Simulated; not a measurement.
**Single-point calculation, with input and output: EuPd2As2**

EuPd2As2 (5 atoms in the cell), computed with DFT PBE, scalar-relativistic, plane waves, PAW, spin-polarised.

The structure derives from a Materials Project entry. Figures and captions count atoms from 1; the log counts them from 0 in places.

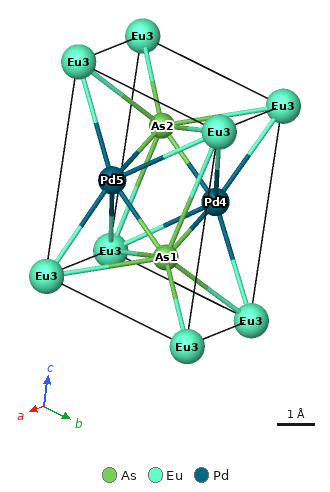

**Figure 1.** The input geometry (ball-and-stick view of the reduced cell, seen slightly off an axis; atoms are numbered from 1 in the order of the input). An atom can appear more than once, as a periodic image.

### Input file
```yaml
crystal:
  lattice:
    - [5.54892663, -2.2071136, 0.0]
    - [5.54892663, 2.2071136, 0.0]
    - [-1.64635572, 0.0, 4.14644648]
  atoms:
    - { symbol: As, position: [0.622789, 0.622789, 0.627259] }
    - { symbol: As, position: [0.373453, 0.373453, 0.372996] }
    - { symbol: Eu, position: [0.000273, 0.000273, 0.008803], spin: 7.0 }
    - { symbol: Pd, position: [0.250399, 0.250399, 0.754283] }
    - { symbol: Pd, position: [0.748162, 0.748162, 0.247648] }
basis:
  ecutwfc: 420
kpoints:
  mp_grid: { grid: [4, 4, 4] }
hamiltonian:
  xc: pbe
scf:
  occupations: { method: gaussian, width: 0.1 }
  lower_state_search: "off"
output:
  forces: true
  stress: true
  eigenvalues: true
  populations: true
  hubbard: { sites: [{ species: Eu, l: f }] }
magnetization:
  spin_polarized: true
```

Hardware: 8 threads of Arm Neoverse V1, 24 GiB of memory available, shared host.

Launched with:
```bash
dft run input.yaml --threads 8 --pin off --max-ram 14336MiB --backend cpu --events-out ev --progress --plain --runs-dir out
```

### Output
```
Eu: projections on atomic orbitals take those of the free atom [Kr 4d10] 4f7 5s2 5p6 5d0 6s2, of charge +0.00 (hamiltonian.pseudopotentials.projection_atoms); the dataset's partial waves leave at most 1.0e-3 of an orbital's norm unspanned inside its sphere
Engine: dft, aarch64-unknown-linux-gnu
Pseudopotentials: kind: paw
Pseudopotential: As, paw, valence charge 15, recommended cutoff 420 eV (normal), As.paw
Pseudopotential: Eu, paw, valence charge 17, recommended cutoff 420 eV (normal), Eu.paw
Pseudopotential: Pd, paw, valence charge 18, recommended cutoff 420 eV (normal), Pd.paw
Functional definition: PBE
  parameter kappa = 0.804
  parameter beta = 0.06672455060314922
  exchange = pbe_x(kappa = kappa, mu = beta*pi^2/3)
  correlation = pbe_c(beta = beta)
Crystal: 5 atoms, lattice volume = 101.564 Å³
Basis set: ecut = 420 eV, 2003 PW (Γ), exchange–correlation on 80×80×60 points (8 copies of the dense FFT grid, shifted against one another)
Bands: 54, of which v1, the nominal top of the filled ones, is band 42 counted from 1 (41 counted from 0)
Symmetry: 2 space group operations
Space group: Cm (ITA 8), of the structure as read, at distance tolerance 4.7e-5 Å
Magnetic group: BNS 8.32 (UNI 39), of the structure as read, at distance tolerance 4.7e-5 Å
k-points: 24 of 64 (time reversal used)
Non-local potential: As, projectors of the file, l = 0: 2, l = 1: 2, l = 2: 3, l = 3: 1
Non-local potential: Eu, projectors of the file, l = 0: 3, l = 1: 2, l = 2: 2, l = 3: 3
Non-local potential: Pd, projectors of the file, l = 0: 2, l = 1: 2, l = 2: 2, l = 3: 1
PAW form: soft (Blöchl's): semilocal exchange-correlation on the pseudo side does not see the compensation charge
PAW one-centre angular grid: As, 590 points (default); XC on 64 Gauss nodes
PAW one-centre angular grid: Eu, 590 points (default); XC on 64 Gauss nodes
PAW one-centre angular grid: Pd, 590 points (default); XC on 64 Gauss nodes
Initial density: superposition of atomic densities (chi_scale 0.1, normalization cell)
Starting moments: Σ|m| = 7 μB on 1 of 5 sites
Initial wavefunctions: pseudopotential atomic-orbital guess
Functional: x = pbe(κ = 0.804, μ = 0.2195149727645171), c = pbe(β = 0.06672455060314922)
SCF iter   1: F=—  HF=-32435.602770 eV  |F-HF|=—  |Δ(HF+E_count)|=         —  Δρ=2.64e-1 (↑2.44e-1 ↓2.64e-1)  dr2=3.56e2  dr2_m=3.45e0  M=3.380 μB ∫|m|=3.809 μB  β_m=0.30  ethr=3.10e-3  ⟨swp⟩=5.8  Hψ=8428  notcnv=0
preconditioner: auto → Kerker (q_TF=auto, 2.638 Å⁻¹)  [metal: Δε(μ)=0.002 eV  Ē_g=8.129 eV  σ=0.100 eV  W_gap=0.01  n_scr=32 (ndim 8)  ℏωp=24.7 eV  f_vac=0.000  D(μ)=32.82/eV (n_scr^D=782)]
spin=Collinear: Kerker preconditioning applied to the charge; magnetization (m = ρ↑ − ρ↓) channel mixes plain (no charge-response kernel on spin).
SCF iter   2: F=—  HF=-32488.565491 eV  |F-HF|=—  |Δ(HF+E_count)|=    5.30e1  Δρ=4.86e-1 (↑4.86e-1 ↓2.18e-1)  dr2=5.27e2  dr2_m=1.91e1  M=1.082 μB ∫|m|=1.095 μB  β_m=0.30  ethr=3.10e-3  ⟨swp⟩=6.3  Hψ=7648  notcnv=0  defer=174
SCF iter   3: F=—  HF=-32427.854241 eV  |F-HF|=—  |Δ(HF+E_count)|=    6.07e1  Δρ=2.09e-1 (↑6.72e-2 ↓2.09e-1)  dr2=7.52e1  dr2_m=6.36e0  M=4.353 μB ∫|m|=4.527 μB  β_m=1.00  ethr=3.10e-3  ⟨swp⟩=4.4  Hψ=5945  notcnv=0  defer=182
SCF iter   4: F=—  HF=-32434.560513 eV  |F-HF|=—  |Δ(HF+E_count)|=    6.71e0  Δρ=4.26e-1 (↑2.11e-1 ↓4.26e-1)  dr2=4.71e2  dr2_m=1.16e1  M=1.373 μB ∫|m|=1.448 μB  β_m=0.30  ethr=3.10e-3  ⟨swp⟩=4.3  Hψ=6350  notcnv=0  defer=206
SCF iter   5: F=—  HF=-32428.186481 eV  |F-HF|=—  |Δ(HF+E_count)|=    6.37e0  Δρ=1.90e-1 (↑1.08e-1 ↓1.90e-1)  dr2=9.95e1  dr2_m=1.70e0  M=3.687 μB ∫|m|=3.936 μB  β_m=1.00  ethr=3.10e-3  ⟨swp⟩=4.1  Hψ=5905  notcnv=0  defer=194
SCF iter   6: F=—  HF=-32426.847649 eV  |F-HF|=—  |Δ(HF+E_count)|=    1.34e0  Δρ=2.02e-1 (↑2.02e-1 ↓2.82e-2)  dr2=5.26e1  dr2_m=7.85e0  M=5.342 μB ∫|m|=5.477 μB  β_m=1.00  ethr=3.10e-3  ⟨swp⟩=4.0  Hψ=5963  notcnv=0  defer=206
SCF iter   7: F=—  HF=-32426.795788 eV  |F-HF|=—  |Δ(HF+E_count)|=   5.19e-2  Δρ=1.56e-1 (↑1.56e-1 ↓1.03e-1)  dr2=3.06e0  dr2_m=1.56e1  M=6.984 μB ∫|m|=7.058 μB  β_m=1.00  ethr=3.10e-3  ⟨swp⟩=3.3  Hψ=4569  notcnv=0  defer=114
SCF iter   8: F=—  HF=-32423.113496 eV  |F-HF|=—  |Δ(HF+E_count)|=    3.68e0  Δρ=1.92e-2 (↑1.92e-2 ↓1.01e-2)  dr2=6.56e-1  dr2_m=3.39e-2  M=6.631 μB ∫|m|=6.696 μB  β_m=0.30  ethr=3.10e-3  ⟨swp⟩=3.1  Hψ=5392  notcnv=0  defer=144
SCF iter   9: F=—  HF=-32425.788451 eV  |F-HF|=—  |Δ(HF+E_count)|=    2.67e0  Δρ=3.23e-2 (↑3.23e-2 ↓6.35e-3)  dr2=9.02e-1  dr2_m=3.11e-1  M=6.984 μB ∫|m|=7.106 μB  β_m=1.00  ethr=7.90e-4  ⟨swp⟩=2.6  Hψ=4292  notcnv=0  defer=143
SCF iter  10: F=—  HF=-32427.056712 eV  |F-HF|=—  |Δ(HF+E_count)|=    1.27e0  Δρ=9.22e-3 (↑9.22e-3 ↓3.36e-3)  dr2=7.16e-2  dr2_m=2.78e-2  M=6.758 μB ∫|m|=6.862 μB  β_m=0.30  ethr=7.90e-4  ⟨swp⟩=3.4  Hψ=5124  notcnv=0  defer=150
SCF iter  11: F=—  HF=-32427.752993 eV  |F-HF|=—  |Δ(HF+E_count)|=   6.96e-1  Δρ=1.67e-2 (↑1.67e-2 ↓3.45e-3)  dr2=4.40e-1  dr2_m=4.93e-2  M=6.949 μB ∫|m|=7.084 μB  β_m=1.00  ethr=8.62e-5  ⟨swp⟩=2.5  Hψ=4552  notcnv=0  defer=162
SCF iter  12: F=—  HF=-32428.174345 eV  |F-HF|=—  |Δ(HF+E_count)|=   4.21e-1  Δρ=5.17e-3 (↑5.17e-3 ↓2.37e-3)  dr2=6.56e-2  dr2_m=3.88e-3  M=6.844 μB ∫|m|=7.001 μB  β_m=1.00  ethr=8.62e-5  ⟨swp⟩=2.6  Hψ=4789  notcnv=0  defer=165
SCF iter  13: F=—  HF=-32428.354969 eV  |F-HF|=—  |Δ(HF+E_count)|=   1.81e-1  Δρ=1.10e-3 (↑1.01e-3 ↓1.10e-3)  dr2=1.35e-3  dr2_m=7.92e-4  M=6.792 μB ∫|m|=6.940 μB  β_m=0.30  ethr=7.90e-5  ⟨swp⟩=2.5  Hψ=4150  notcnv=0  defer=173
Mixer restart at iter 13: flushing history
spin-set hold released at iteration 13 (site moments contracting): the magnetisation degrees of freedom join the quasi-Newton model from the next iteration; the mixer history was flushed
SCF iter  14: F=—  HF=-32428.423259 eV  |F-HF|=—  |Δ(HF+E_count)|=   6.83e-2  Δρ=2.41e-3 (↑2.41e-3 ↓9.77e-4)  dr2=2.23e-3  dr2_m=2.45e-3  M=6.781 μB ∫|m|=6.922 μB  β_m=0.56  ethr=1.62e-6  ⟨swp⟩=2.3  Hψ=4570  notcnv=0  defer=177
SCF iter  15: F=—  HF=-32428.504162 eV  |F-HF|=—  |Δ(HF+E_count)|=   8.09e-2  Δρ=1.24e-2 (↑1.24e-2 ↓1.32e-3)  dr2=1.82e-1  dr2_m=3.39e-2  M=6.896 μB ∫|m|=7.041 μB  β_m=0.35  ethr=1.62e-6  ⟨swp⟩=3.0  Hψ=5703  notcnv=0  defer=182  recentre
SCF iter  16: F=—  HF=-32428.491198 eV  |F-HF|=—  |Δ(HF+E_count)|=   1.30e-2  Δρ=1.01e-3 (↑1.01e-3 ↓4.94e-4)  dr2=3.59e-4  dr2_m=5.05e-4  M=6.786 μB ∫|m|=6.926 μB  β_m=0.64  ethr=1.62e-6  ⟨swp⟩=3.2  Hψ=4947  notcnv=0  defer=184
SCF iter  17: F=—  HF=-32428.491744 eV  |F-HF|=—  |Δ(HF+E_count)|=   5.46e-4  Δρ=6.66e-4 (↑6.66e-4 ↓2.03e-4)  dr2=2.63e-4  dr2_m=1.66e-4  M=6.786 μB ∫|m|=6.927 μB  β_m=0.82  ethr=4.33e-7  ⟨swp⟩=2.0  Hψ=3146  notcnv=0  defer=184
SCF iter  18: F=—  HF=-32428.491755 eV  |F-HF|=—  |Δ(HF+E_count)|=   1.14e-5  Δρ=1.30e-4 (↑1.30e-4 ↓3.35e-5)  dr2=2.28e-5  dr2_m=3.60e-6  M=6.790 μB ∫|m|=6.933 μB  β_m=0.70  ethr=3.16e-7  ⟨swp⟩=2.0  Hψ=2912  notcnv=0  defer=184
SCF iter  19: F=—  HF=-32428.491751 eV  |F-HF|=—  |Δ(HF+E_count)|=   4.37e-6  Δρ=5.68e-5 (↑5.68e-5 ↓1.61e-5)  dr2=5.44e-6  dr2_m=7.02e-7  M=6.789 μB ∫|m|=6.932 μB  β_m=0.85  ethr=2.75e-8  ⟨swp⟩=1.2  Hψ=2535  notcnv=0  defer=184
SCF iter  20: F=—  HF=-32428.491751 eV  |F-HF|=—  |Δ(HF+E_count)|=   4.33e-7  Δρ=5.05e-5 (↑5.05e-5 ↓5.38e-6)  dr2=3.27e-6  dr2_m=5.33e-7  M=6.788 μB ∫|m|=6.931 μB  β_m=0.91  ethr=6.55e-9  ⟨swp⟩=2.1  Hψ=3474  notcnv=0  defer=184
SCF iter  21: F=—  HF=-32428.491751 eV  |F-HF|=—  |Δ(HF+E_count)|=   3.11e-8  Δρ=4.76e-5 (↑4.76e-5 ↓3.65e-6)  dr2=2.72e-6  dr2_m=5.00e-7  M=6.788 μB ∫|m|=6.931 μB  β_m=0.71  ethr=3.93e-9  ⟨swp⟩=1.0  Hψ=2409  notcnv=0  defer=184
SCF iter  22: F=-32428.491751 eV  HF=-32428.491751 eV  |F-HF|=5.59e-8  |Δ(HF+E_count)|=   1.86e-7  Δρ=4.21e-6 (↑4.21e-6 ↓2.24e-6)  dr2=5.15e-8  dr2_m=4.07e-9  M=6.789 μB ∫|m|=6.931 μB  ethr=1.20e-10  ⟨swp⟩=11.4  Hψ=12656  notcnv=0
SCF 1 converged in 22 iterations: F = -32428.491751 eV  dr2 = 5.15e-8
  greatest PAW one-centre occupation: 0.999 electrons in one spin orbital (limit 2), on the As atom at site 1 (counted from 0), in its partial waves of l = 2
```

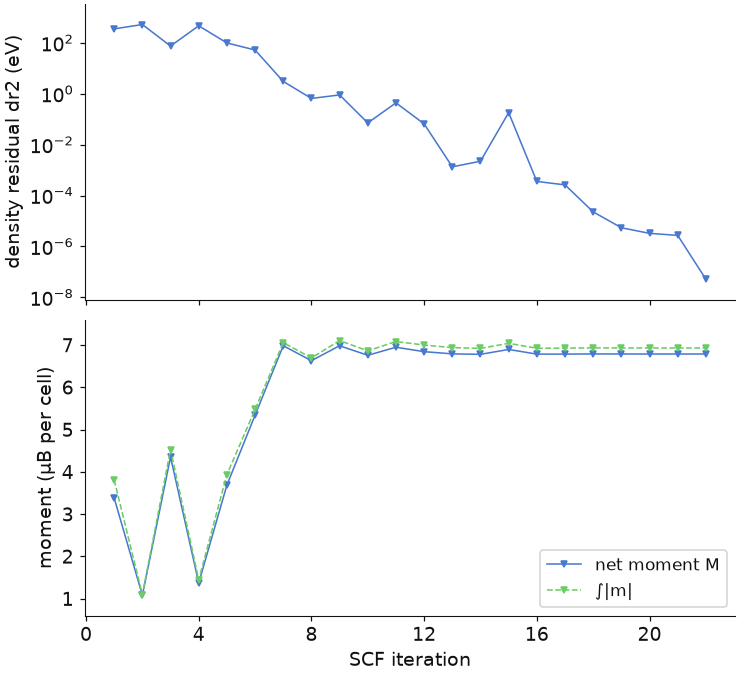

**Figure 2.** Convergence of the self-consistent field: density residual dr2 and magnetic moment against the SCF iteration. The residual falls unevenly and jumps up by a factor of two or more 3 times on the way down. The net moment goes from 3.4 to 6.8 μB per cell, with excursions between 1.1 and 7.0 on the way.

```
SCF converged after 22 iterations
Magnetization: 6.7886 μB (44.8943 up, 38.1057 down)
Absolute magnetization: 6.9305 μB (∫|ρ↑−ρ↓|, with the PAW one-centre terms)
Spin contamination: 0.0749 ħ² per cell (⟨S²⟩ above its minimum at these occupations)
Per-site moments (μB) at R_I (Å): [(-0.014040212636191776, 1.0551651870879424), (-0.01344694047166165, 1.049489355973723), (6.729272926252425, 1.3782699799264402), (-0.01596183846420098, 1.049489355973723), (-0.015939149490767777, 1.0551651870879424)]
Free energy (F): -32428.491751 eV
Harris-Foulkes:  -32428.491751 eV  (|F-HF|=5.59e-8)
Internal energy: -32428.472521 eV  (E = F + TS)
E sigma→0 (E₀):  -32428.482136 eV
Entropy (-TS):   -0.019230 eV (-3.846 meV/atom)
Fermi energy:    14.273574 eV
--- Per-component energies (eV) ---
  E_band       = -794.853123
  E_kinetic    = 1588.609462
  E_local      = -9576.385714  (includes V_loc(G=0)·N_el)
  E_nonlocal   = -436.064519
  E_hartree    = 4417.357373
  E_xc         = -675.096736
  E_vxc        = -787.518507  (∫ρ·V_xc dr)
  E_paw        = -17559.335006  (= ΣΔE_a)
  E_vpaw       = -418.204053  (= ΣTr[D̂ρ^β])
  E_aug_tail   = 0.000421  (compensation charges beyond the density's cutoff)
  E_ewald      = -10187.557801
  E_smearing   = -0.019230  (= −TS)
  E_closure    = -0.000000  (closes the sum)
  Σ components = -32428.491751   (vs F -32428.491751, Δ=0.00e0)
--- Forces (eV/Å), atoms counted from 1 ---
  atom   1  As    -0.00982086    -0.00000000     0.06051538
  atom   2  As     0.07287124     0.00000000     0.00665692
  atom   3  Eu    -0.00705497     0.00000000    -0.07794070
  atom   4  Pd    -0.04056605     0.00000000     0.03950276
  atom   5  Pd    -0.01542706    -0.00000000    -0.02872823
  max |Σ_I F_I| component: 6.13e-6 eV/Å
--- Stress (GPa, compression-positive) ---
       -1.029447       0.000000      -0.625498
        0.000000      -1.818407       0.000000
       -0.625499       0.000000      -3.611644
  P = ⅓ Tr σ = -2.1532 GPa (-21.532 kbar)
--- Band table (eV; the first three rows and the last of 48) ---
  k-point 0 ↑: bands = ["-70.0846", "-70.0785", "-35.8595", "-35.8569", "-35.8545", "-35.8472", "-35.8060", "-35.8059", "-26.9469", "-21.6808", "-21.6358", "-21.6348", "-21.6081", "-21.6072", "-21.6042", "-21.5638", "-21.5589", "-21.5498", "-21.5454", "-5.6732", "-5.6698", "-5.6654", "1.6343", "4.0721", "8.2074", "9.6524", "9.6711", "10.3664", "10.8384", "11.0677", "11.0828", "11.8683", "11.9699", "12.2301", "12.7615", "12.8368", "13.0525", "13.8431", "13.8457", "14.0045", "14.0542", "14.0653", "14.0654", "14.0845", "14.5161", "15.1193", "15.1505", "15.8208", "17.4253", "17.9737", "18.1506", "18.3247", "19.4889", "19.5448"]
  k-point 1 ↑: bands = ["-70.0838", "-70.0792", "-35.8581", "-35.8535", "-35.8481", "-35.8454", "-35.8131", "-35.8124", "-26.9459", "-21.6808", "-21.6362", "-21.6348", "-21.6086", "-21.6072", "-21.6042", "-21.5636", "-21.5589", "-21.5496", "-21.5454", "-5.7154", "-5.6704", "-5.6604", "1.9214", "3.9649", "8.6362", "9.3679", "9.6561", "10.3983", "10.6621", "10.7419", "11.3434", "11.6679", "11.8529", "11.9149", "12.0896", "12.2824", "13.6937", "13.7619", "13.9445", "14.0124", "14.0470", "14.0621", "14.0764", "14.1289", "14.1866", "14.8983", "15.9604", "16.8452", "17.1814", "18.0577", "18.3178", "18.8438", "18.9795", "19.7827"]
  k-point 2 ↑: bands = ["-70.0826", "-70.0804", "-35.8560", "-35.8534", "-35.8370", "-35.8352", "-35.8260", "-35.8235", "-26.9450", "-21.6808", "-21.6367", "-21.6348", "-21.6090", "-21.6072", "-21.6043", "-21.5635", "-21.5588", "-21.5494", "-21.5454", "-5.7591", "-5.6681", "-5.6553", "2.2594", "3.8166", "9.0127", "9.3015", "9.7844", "10.2691", "10.3279", "10.7542", "11.2894", "11.3876", "11.4025", "11.4313", "11.7669", "12.5201", "13.7134", "13.9113", "13.9732", "14.0047", "14.0522", "14.0703", "14.0710", "14.1221", "14.9206", "15.0822", "15.7633", "16.5215", "17.1973", "17.4701", "18.0451", "18.9944", "19.6739", "20.2189"]
  k-point 23 ↓: bands = ["-70.0955", "-70.0934", "-35.8697", "-35.8671", "-35.8504", "-35.8478", "-35.8386", "-35.8369", "-23.9111", "-21.6828", "-21.6391", "-21.6373", "-21.6114", "-21.6096", "-21.6062", "-21.5676", "-21.5627", "-21.5537", "-21.5495", "-3.5615", "-3.4310", "-3.3962", "2.3399", "3.7678", "9.1280", "9.2819", "9.7691", "10.2970", "10.3955", "10.7577", "11.3084", "11.3940", "11.4070", "11.4782", "11.7339", "12.4509", "13.7864", "14.9168", "15.5901", "15.7201", "16.9847", "17.3383", "17.9977", "18.6246", "18.6569", "18.6724", "18.6870", "18.7205", "18.7229", "18.8550", "18.9424", "19.2595", "20.3771", "20.4904"]
--- Löwdin populations: 5 sites ---
  site symbol       q [e]    m [muB]
     0     As     15.4289    -0.0299
     1     As     15.4325    -0.0291
     2     Eu     17.1295     6.8646
     3     Pd     17.2976    -0.0114
     4     Pd     17.2973    -0.0114
  spilling = 0.004989 (of n_electrons = 83.000000)
--- Occupation matrices: 1 shell (Löwdin-built; ε = 2.00e-2, provisional) ---
  Eu2 f_4F: site group Cs (m)
  Eu2 f_4F up     Tr n = 6.7663  λ = 0.913 0.956 0.959 0.974 0.980 0.992 0.993  [x(x2-3y2) 0.51 A'(1.00) | 6× yz2 0.17 A'(0.50)]
  Eu2 f_4F dn     Tr n = 0.0307  λ = 0.003 0.003 0.004 0.005 0.005 0.005 0.006  [7× z3 0.14 A'(0.57)]
  Tr n, λ and their labels are of the run-group-symmetrised matrices; stabiliser: 2 of 4 elements of G0×{1,Θ} (closed), max defect 2.3e-15 at τ = 4.2e-3
```

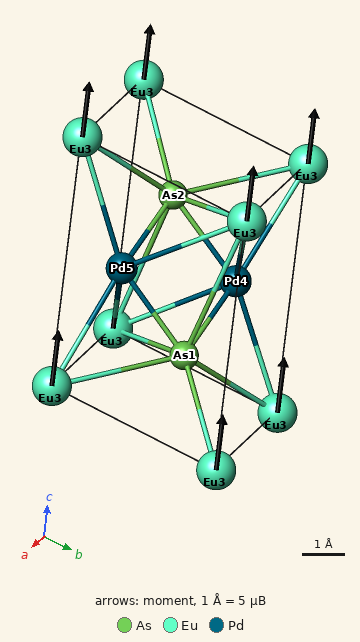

**Figure 3.** Magnetic moments of the sites as black arrows (ball-and-stick view of the reduced cell, seen slightly off an axis; atoms are numbered from 1 in the order of the input); small moments hardly show. The run is collinear, so the axis drawn is arbitrary. Site moments: Eu3 (6.73 μB). They are counted near the atoms and needn't add up to the moment of the cell.

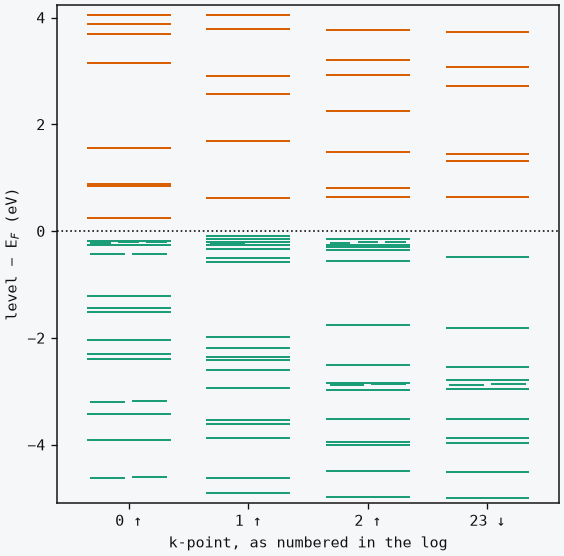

**Figure 4.** Kohn–Sham levels near the Fermi level (dotted) at the few k-points that the log prints; levels within 0.02 eV of each other stand side by side. The system is metallic on the full mesh.

### Key numbers

| quantity | value |
| --- | --- |
| outcome | converged |
| space group (tolerance 0.01 Å) | Cm (8) |
| electrons treated | 83 |
| free energy | −32428.4918 eV |
| Fermi energy | 14.274 eV |
| gap on the k-point mesh | none (metallic) |
| net moment of the cell | 6.79 μB |
| integrated absolute moment | 6.93 μB |
| pressure | −2.15 GPa |
| largest force (length of the vector) | 0.078 eV/Å |
| wall time | 9.8 s (CPU time 72 s) |
| peak memory | 0.68 GiB |

### Notes

The electronic state found may not be the lowest one.
